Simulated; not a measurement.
**SrRu: what a guessed cell relaxes into**

Aim: relax a trial structure of SrRu and see where it ends.

Computed with an electronic-structure code (DFT PBE, scalar-relativistic, plane waves, PAW, unless a step's input says otherwise).

**1. Starting point**

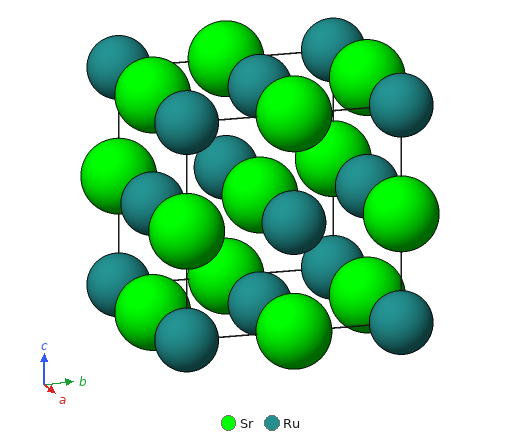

The starting structure, seen slightly off an axis (strontium green, ruthenium teal). Atoms on the faces are drawn again on the opposite ones. The cell drawn here is the conventional one.

As a file:

```xyz
2
Lattice="0.0000 2.7365 2.7365 2.7365 0.0000 2.7365 2.7365 2.7365 0.0000" Properties=species:S:1:pos:R:3 pbc="T T T"
Sr    2.7365    2.7365    2.7365
Ru    0.0000    0.0000    0.0000
```

The cell is invented: species swapped into a database cell of LiI (Fm-3m, No. 225), with Ru on the Li sites and Sr on the I sites. Its size is a rough estimate.

**2. The guess as it stands, on a coarse mesh**

input.yaml reads:

```yaml
crystal:
  lattice:
    - [0.0, 2.73649311, 2.73649311]
    - [2.73649311, 0.0, 2.73649311]
    - [2.73649311, 2.73649311, 0.0]
  atoms:
    - { symbol: Sr, position: [0.5, 0.5, 0.5] }
    - { symbol: Ru, position: [0.0, 0.0, 0.0] }
basis:
  ecutwfc: 420
kpoints:
  mp_grid: { grid: [6, 6, 6] }
hamiltonian:
  xc: pbe
scf:
  occupations: { method: gaussian, width: 0.1 }
  lower_state_search: "off"
output:
  forces: true
  stress: true
  eigenvalues: true
```

Command:

```console
> dft run input.yaml --threads 1 --pin off --max-ram 2560MiB --backend cpu --events-out ev --progress --plain --runs-dir out
```

Standard output (excerpt; [...] marks lines left out):

```text
Warning: RAYON_NUM_THREADS=1 ignored (pool sized by the plan → 1); use --threads N
[...]
Pseudopotentials: kind: paw
Pseudopotential: Sr, paw, valence charge 10, recommended cutoff 420 eV (normal), Sr.paw
Pseudopotential: Ru, paw, valence charge 16, recommended cutoff 420 eV (normal), Ru.paw
Functional definition: PBE
[...]
Crystal: 2 atoms, lattice volume = 40.984 Å³
Basis set: ecut = 420 eV, 821 PW (Γ), exchange–correlation on 54×54×54 points (8 copies of the dense FFT grid, shifted against one another)
Bands: 17, of which v1, the nominal top of the filled ones, is band 13 counted from 1 (12 counted from 0)
Symmetry: 48 space group operations
Space group: Fm-3m (ITA 225), of the structure as read, at distance tolerance 3.4e-5 Å
[...]
SCF converged after 7 iterations
Free energy (F): -9419.537508 eV
[...]
E sigma→0 (E₀):  -9419.526854 eV
Entropy (-TS):   -0.021308 eV (-10.654 meV/atom)
Fermi energy:    14.107782 eV
[...]
--- Forces (eV/Å), atoms counted from 1 ---
  atom   1  Sr    -0.00000000     0.00000000    -0.00000000
  atom   2  Ru    -0.00000000     0.00000000    -0.00000000
[...]
--- Stress (GPa, compression-positive) ---
       16.113421       0.000000      -0.000000
        0.000000      16.113421      -0.000000
        0.000000       0.000000      16.113421
  P = ⅓ Tr σ = 16.1134 GPa (161.134 kbar)
--- Band table (eV; the first three rows and the last of 16) ---
  k-point 0: bands = ["-56.8463", "-26.9872", "-26.9872", "-26.9872", "-19.6518", "-1.6049", "-1.6049", "-1.6049", "10.1945", "12.1820", "12.1820", "12.2302", "12.2302", "12.2302", "21.3013", "21.3013", "21.3013"]
[...]
```

Run time: 0.96 s. Hardware: 1 thread of Arm Neoverse V1, shared host; peak memory 0.28 GiB.

The probe gives pressure 16.1 GPa, largest force 0.00 eV/Å, gap on this mesh none (metal). A guess like this is first relaxed loosely on the coarse mesh.

(Part 1 of 3 ends here.)
